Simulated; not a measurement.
# Ga₂SeS: absorption of a single sheet

A sheet of Ga₂SeS, a = 3.722 Å in the plane. Its cell was built from a single layer of GaSe, with the Se of the upper face replaced by S. The program computed the response with PBE and spin–orbit coupling, from independent transitions between the bands, on a mesh of 15 × 15 × 1 k-points, with Gaussian lines of 0.17 eV full width. The curve is for a free sheet in a vacuum, with light falling on it at a right angle.

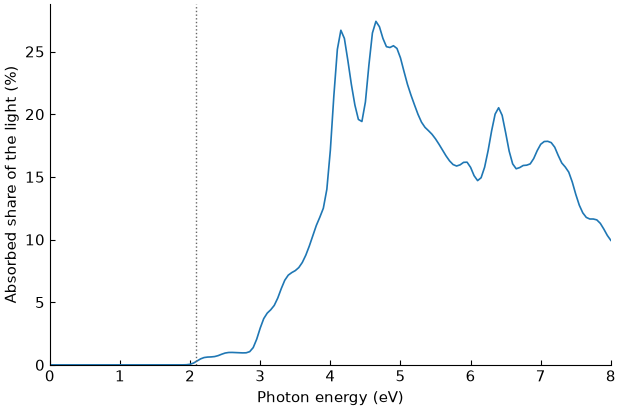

The dotted line marks the smallest vertical gap on the mesh, 2.09 eV. In the range drawn absorption is strongest at 4.7 eV, where the sheet takes up 27.4 % of the light. The first maximum lies at 4.2 eV with 26.7 %. At 3 eV it absorbs 2.9 %.

The attraction between electron and hole, which binds excitons especially strongly in sheets, is left out. Local fields are left out too. PBE as a rule gives too small a gap, which the missing attraction, strong in sheets, offsets in part. Whether the sheet is stable in this form isn't tested.

The run (SCF and optical response, PBE, spin-orbit, Ga2SeS, 4 atoms, k-mesh 8×8×1, cutoff 420 eV, dense mesh 15×15×1) took 3.5 min on 4 threads of AMD EPYC 9R45 (Zen 5), shared host.
